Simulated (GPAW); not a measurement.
# Cost against accuracy in the optics of PbF2 (Fluorocronite)

Aim: to see which settings the spectrum of PbF2 (Fluorocronite) depends on, and what each costs. The cell comes from an older database entry, whose edges can differ from later determinations, mostly by under a per cent.

Calculated with GPAW 26.7.0; DFT, PBE, plane-wave PAW (GPAW data sets), scalar-relativistic, RPA, optical limit.

The database entry behind the starting cell differs from later determinations by our own check (0.1 to 0.3 % short, probably kX units), so it need not match the best structure at ambient conditions.

## (1) The starting structure

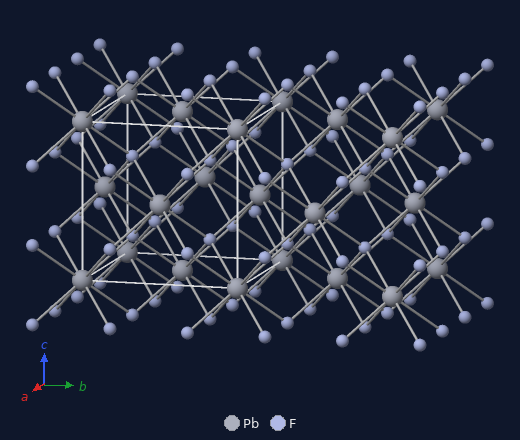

The cell as given, slightly off an axis (lead light grey, fluorine light blue). 1×2×1 cells are drawn. This picture shows the conventional cell, with its axes. Some periodic images of atoms are drawn too.

## (2) Ground state

The self-consistent density comes first; it also tells whether there is a gap, which decides the occupations and the need for a Drude term.

This step: DFT, PBE, plane-wave PAW (GPAW data sets), scalar-relativistic, ground state (GPAW 26.7.0).

gs.py

```python
from ase import Atoms
from ase.dft.bandgap import bandgap
from gpaw import GPAW, PW, FermiDirac

atoms = Atoms(['Pb', 'F', 'F'],
              cell=[[0.000000000000, 2.963660000000, 2.963660000000],
                    [2.963660000000, 0.000000000000, 2.963660000000],
                    [2.963660000000, 2.963660000000, 0.000000000000]],
              scaled_positions=[[0.000000000000, 0.000000000000, 0.000000000000],
                                [0.750000000000, 0.750000000000, 0.750000000000],
                                [0.250000000000, 0.250000000000, 0.250000000000]],
              pbc=[True, True, True])
atoms.calc = GPAW(mode=PW(500), xc='PBE', kpts={'size': (7, 7, 7), 'gamma': True},
                  occupations=FermiDirac(0.05), maxiter=150, txt='gs.txt')
print('energy (eV)', atoms.get_potential_energy())
print('Fermi level (eV)', atoms.calc.get_fermi_level())
print('valence electrons', atoms.calc.get_number_of_electrons())
print('gap (eV)', bandgap(atoms.calc, output=None)[0])
print('direct gap (eV)', bandgap(atoms.calc, direct=True, output=None)[0])
atoms.calc.write('gs.gpw')
```

On the command line:

```
> OMP_NUM_THREADS=1 python gs.py
```

Numbers of over 12 decimals in the logs are rounded to 6 here.

What it wrote:

```text
__  _  _
 | _ |_)|_||  |
 |__||  | ||/\| - 26.7.0

Versions:
  Python: 3.12.14
  ASE:    3.29.0
  Numpy:  2.5.5
  Scipy:  1.18.1
  Libxc:  7.0.0

Input parameters:
  mode=PW(ecut=500.0),
  kpts=MonkhorstPack(size=(7, 7, 7), gamma=True),
  maxiter=150,
  occupations=Occupations(name='fermi-dirac', width=0.05, fixmagmom=False),
  xc=XC(name='PBE')

Diagonalizing LCAO Hamiltonian
Converting LCAO to pw mode

[...]
|         15 |         9.267 |     0.000 |
|         16 |         9.267 |     0.000 |

Gap: 4.391 eV
Transition (v -> c):
  (s=0, k=9, n=13, [0.43, 0.29, -0.29]) -> (s=0, k=16, n=14, [0.43, 0.43, 0.00])
Direct/indirect transitions are different
Direct gap: 4.605 eV
Transition at: (s=0, k=16, n=13, [0.43, 0.43, 0.00])

--- standard output ---
energy (eV) -14.211122
Fermi level (eV) 4.210233
valence electrons 28.0
gap (eV) 4.391412
direct gap (eV) 4.605151
[key lines of the parts left out:]
Converged in 9 steps
Free energy:     -14.211122
dipole moment: (-25.054379, -25.054379, -25.054379)  # |e|*Ang
```

Wall time 12 s (1 thread of Arm Neoverse V1, shared host); peak memory 0.15 GiB.

This step gave:

| Property | Result |
| --- | --- |
| energy | -14.21 eV |
| Fermi energy | 4.210 eV |
| gap on the k-mesh | 4.391 eV |
| direct gap on the mesh | 4.605 eV |
| electrons | 28 |

There is a gap, 4.39 eV on this mesh (points off the mesh can give less), so no carriers' term is needed.

## (3) Bands for the response

The response needs many more empty bands than the density does.

This step: DFT, PBE, plane-wave PAW (GPAW data sets), scalar-relativistic, bands at fixed density (GPAW 26.7.0).

nscf.py

```python
from ase.dft.bandgap import bandgap
from gpaw import GPAW, FermiDirac

calc = GPAW('gs.gpw').fixed_density(kpts={'size': (9, 9, 9), 'gamma': True}, nbands=47, convergence={'bands': 41},
                                    occupations=FermiDirac(0.001), txt='nscf.txt')
print('gap (eV)', bandgap(calc, output=None)[0])
print('direct gap (eV)', bandgap(calc, direct=True, output=None)[0])
print('top band over the Fermi level (eV)', min(calc.get_eigenvalues(kpt=k)[40] for k in range(len(calc.get_ibz_k_points()))) - calc.get_fermi_level())
calc.write('full.gpw', mode='all')
```

On the command line:

```
> OMP_NUM_THREADS=1 python nscf.py
```

What it wrote:

```text
Diagonalizing LCAO Hamiltonian
Converting LCAO to pw mode
convergence criteria:
- Maximum integral of absolute [eigenst]ate change: 4e-08 eV^2 / valence electron
maximum number of iterations: 150

SCF iterations
|iter     |      energy | eigst |  dens |
|iter:   1||             | +3.48 |       |
|iter:   2||             | +2.17 |       |
|iter:   3||             | +1.29 |       |
[...]
|iter:  16||             | -6.71 |       |
|iter:  17||             | -7.07 |       |
|iter:  18||             | -7.47c|       |
SCF steps: 18
  __  _  _
 | _ |_)|_||  |
 |__||  | ||/\| - 26.7.0

Versions:
  Python: 3.12.14
  ASE:    3.29.0
  Numpy:  2.5.5
  Scipy:  1.18.1
  Libxc:  7.0.0

Input parameters:
  mode=PW(ecut=500.0),
  convergence={'bands': 41},
  gpts=array([24, 24, 24]),
  kpts=MonkhorstPack(size=(9, 9, 9), gamma=True),
  maxiter=150,
  nbands=47,
  occupations=Occupations(name='fermi-dirac', width=0.001, fixmagmom=False),
  parallel={},
  xc=XC(name='PBE')

--- standard output ---
gap (eV) 4.381144
direct gap (eV) 4.558854
top band over the Fermi level (eV) 32.618457
```

It took 78 s on 1 thread; peak memory 0.2 GiB.

This step gave:

- gap on the k-mesh: 4.381 eV
- direct gap on the mesh: 4.559 eV

## (4) Dielectric function, RPA

Local fields let the induced charge screen the field inside the cell, which as a rule lowers ε, most along directions where the density is uneven.

This step: DFT, PBE, plane-wave PAW (GPAW data sets), scalar-relativistic, RPA, optical limit (GPAW 26.7.0).

df.py

```python
from gpaw.response.df import DielectricFunction

df = DielectricFunction('full.gpw', frequencies={'type': 'nonlinear', 'domega0': 0.03, 'omega2': 8},
                        ecut=60,
                        eta=0.1,
                        nbands=41,
                        txt='df.txt')
for direction in ['x']:
    df.get_dielectric_function(xc='RPA', direction=direction, filename=f'df_{direction}.csv')
```

On the command line:

```
> OMP_NUM_THREADS=1 python df.py
```

What it wrote:

```text
Using integrator: PointIntegrator
NonLinearFrequencyDescriptor(from 0.000 to 61.014 eV, 490 points)
Nonperiodic BCs:  [False False False]
Using integrator: PointIntegrator
NonLinearFrequencyDescriptor(from 0.000 to 61.014 eV, 490 points)
Nonperiodic BCs:  [False False False]

Calculating chi0 body with:
    Ground state adapter containing:
    Number of spins: 1
    Number of kpoints: 729
    Number of irreducible kpoints: 35
    Number of completely occupied states: 14
    Number of partially occupied states: 14

    Linear response parametrization:
    q_c: [0.0, 0.0, 0.0]
[...]
Calculating chi0 optical extensions with:
    Ground state adapter containing:
    Number of spins: 1
    Number of kpoints: 729
    Number of irreducible kpoints: 35
    Number of completely occupied states: 14
    Number of partially occupied states: 14

    Linear response parametrization:
    Number of frequency points: 490
    Planewave cutoff: 60.0
    Number of bands: 41
    Number of planewaves: 59
    Broadening (eta): 0.1
Integrating chi0 head and wings.

Symmetries of q_c:
    Direct symmetries (Uq -> q): 48
    Indirect symmetries (TUq -> q): 0
In total 48 allowed symmetries.

35 groups of equivalent kpoints. 95.198903% reduction.

Integral kind: spectral function wings
```

The job ended after 13 s (1 thread; peak memory 0.3 GiB).

Read-outs, printed or worked out from the files:

| Property | Result |
| --- | --- |
| electronic dielectric constant ε∞, mean over x, y and z (by symmetry where fewer were run) | 3.169 |
| main peak of Im epsilon, first axis | 8.036 eV |
| centre of weight of the strongest loss peak in the window | 11.58 eV |

The Im ε, E ∥ x has structure finer than the step of the table below, so its rows give means over 1 eV, whole bins alone (the curve runs from 0 to 21.9 eV). Peaks (eV: height): 5.7: 4.06, 6.3: 3.53, 6.9: 4.72, 8.0: 6.54, 9.4: 4.06, 14.4: 2.01, 19.7: 1.38.

Values under the direct gap are tails of Lorentzian lines. Table of Im ε, E ∥ x by photon energy; means over each step:

| photon energy (eV) | Im ε, E ∥ x |
| --- | --- |
| 1 | 0.00765 |
| 2 | 0.0180 |
| 3 | 0.0376 |
| 4 | 0.117 |
| 5 | 1.74 |
| 6 | 2.97 |
| 7 | 3.74 |
| 8 | 4.33 |
| 9 | 2.47 |
| 10 | 2.27 |
| 11 | 1.17 |
| 12 | 0.602 |
| 13 | 0.736 |
| 14 | 1.01 |
| 15 | 0.573 |
| 16 | 0.612 |
| 17 | 1.15 |
| 18 | 1.14 |
| 19 | 1.22 |
| 20 | 1.04 |
| 21 | 0.613 |

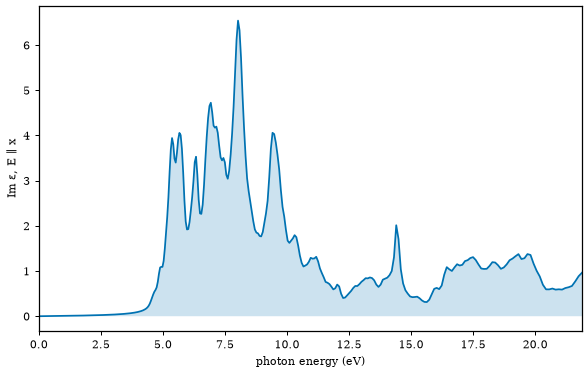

Im ε, E ∥ x against photon energy.

## (5) ALDA kernel

ALDA on top of RPA lets exchange and correlation respond too.

This step: DFT, PBE, plane-wave PAW (GPAW data sets), scalar-relativistic, linear-response TDDFT with the ALDA kernel, optical limit (GPAW 26.7.0).

Edit df.py of step 4 so:

```diff
@@ -8,2 +8,2 @@
 for direction in ['x']:
-    df.get_dielectric_function(xc='RPA', direction=direction, filename=f'df_{direction}.csv')
+    df.get_dielectric_function(xc='ALDA', direction=direction, filename=f'df_{direction}.csv')
```

On the command line:

```
> OMP_NUM_THREADS=1 python df.py
```

What it wrote:

```text
Using integrator: PointIntegrator
NonLinearFrequencyDescriptor(from 0.000 to 61.014 eV, 490 points)
Nonperiodic BCs:  [False False False]
Using integrator: PointIntegrator
NonLinearFrequencyDescriptor(from 0.000 to 61.014 eV, 490 points)
Nonperiodic BCs:  [False False False]

Calculating chi0 body with:
    Ground state adapter containing:
    Number of spins: 1
    Number of kpoints: 729
    Number of irreducible kpoints: 35
    Number of completely occupied states: 14
    Number of partially occupied states: 14

    Linear response parametrization:
    q_c: [0.0, 0.0, 0.0]
[...]
Calculating chi0 optical extensions with:
    Ground state adapter containing:
    Number of spins: 1
    Number of kpoints: 729
    Number of irreducible kpoints: 35
    Number of completely occupied states: 14
    Number of partially occupied states: 14

    Linear response parametrization:
    Number of frequency points: 490
    Planewave cutoff: 60.0
    Number of bands: 41
    Number of planewaves: 59
    Broadening (eta): 0.1
Integrating chi0 head and wings.

Symmetries of q_c:
    Direct symmetries (Uq -> q): 48
    Indirect symmetries (TUq -> q): 0
In total 48 allowed symmetries.

35 groups of equivalent kpoints. 95.198903% reduction.

Integral kind: spectral function wings
```

The job ended after 20 s (1 thread; peak memory 0.78 GiB).

Read-outs, printed or worked out from the files:

```
electronic dielectric constant ε∞, mean over x, y and z (by symmetry where fewer were run) : 3.254
main peak of Im epsilon, first axis                                                        : 8.011 eV
centre of weight of the strongest loss peak in the window                                  : 14.63 eV
```

The Im ε has structure finer than the step of the table below, so its rows give means over 1 eV, whole bins alone (the curve runs from 0 to 21.9 eV). Peaks (eV: height): base run 5.7: 4.06, 6.3: 3.53, 6.9: 4.72, 8.0: 6.54, 9.4: 4.06, 14.4: 2.01, 19.7: 1.38; ALDA kernel 5.4: 4.32, 6.3: 3.66, 6.9: 4.93, 8.0: 6.57, 9.4: 4.16, 14.3: 1.84, 19.7: 1.42.

The runs together. Table of Im ε by photon energy; means over each step:

| photon energy (eV) | base run | ALDA kernel |
| --- | --- | --- |
| 1 | 0.00765 | 0.00809 |
| 2 | 0.0180 | 0.0191 |
| 3 | 0.0376 | 0.0401 |
| 4 | 0.117 | 0.128 |
| 5 | 1.74 | 1.95 |
| 6 | 2.97 | 3.09 |
| 7 | 3.74 | 3.88 |
| 8 | 4.33 | 4.43 |
| 9 | 2.47 | 2.55 |
| 10 | 2.27 | 2.18 |
| 11 | 1.17 | 1.24 |
| 12 | 0.602 | 0.663 |
| 13 | 0.736 | 0.886 |
| 14 | 1.01 | 1.17 |
| 15 | 0.573 | 0.465 |
| 16 | 0.612 | 0.669 |
| 17 | 1.15 | 1.27 |
| 18 | 1.14 | 1.20 |
| 19 | 1.22 | 1.26 |
| 20 | 1.04 | 1.03 |
| 21 | 0.613 | 0.635 |

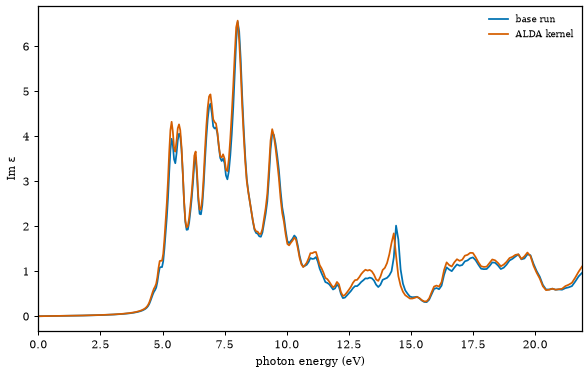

Im ε, plotted against photon energy.

ε∞ goes from 3.17 to 3.25, the main peak goes from 8.04 to 8.01 eV and the centre of weight of the strongest loss peak goes from 11.6 to 14.6 eV, at about the same cost with the bands' step included (this step alone took 20 s, against 13 s).

## (6) Outcome

| Item | Value |
| --- | --- |
| electronic dielectric constant ε∞, mean over x, y and z (by symmetry where fewer were run) (RPA) | 3.17 |
| main peak of Im epsilon, first axis | 8.04 eV |
| centre of weight of the strongest loss peak in the window, first axis | 11.6 eV |

What this shows: ε∞ moves in “ALDA kernel” (+3 %). On the mesh the gap is 4.38 eV and the least direct gap 4.56 eV, so on this mesh the band edges lie at different points. In the base spectrum excitons and phonon-assisted transitions are missing; PBE gaps are as a rule too small, which pulls the onset down and ε∞ up, while the missing spin-orbit coupling works the other way with such heavy atoms. Spin-orbit coupling is left out although heavy atoms are present. The sum runs over mesh points, so small or evenly spaced maxima can still be ripples of the mesh. In this version of GPAW the matrix elements of the optical limit are incomplete, which can lower ε − 1 by up to a tenth where first-row anions or d states rule, and shift it by more in d metals.

[Machine, clock and banner lines and Python warnings are left out of the logs.]

[Logs are printed without paths, hosts, clocks, repeated set-up lines and the standing remarks that a program may print on its own settings, such as how far it seeks lower states.]

[Hosts, paths, dates, database ids (printed as entryN), source tags and the programs' standing remarks are cut or masked in the printed files.]
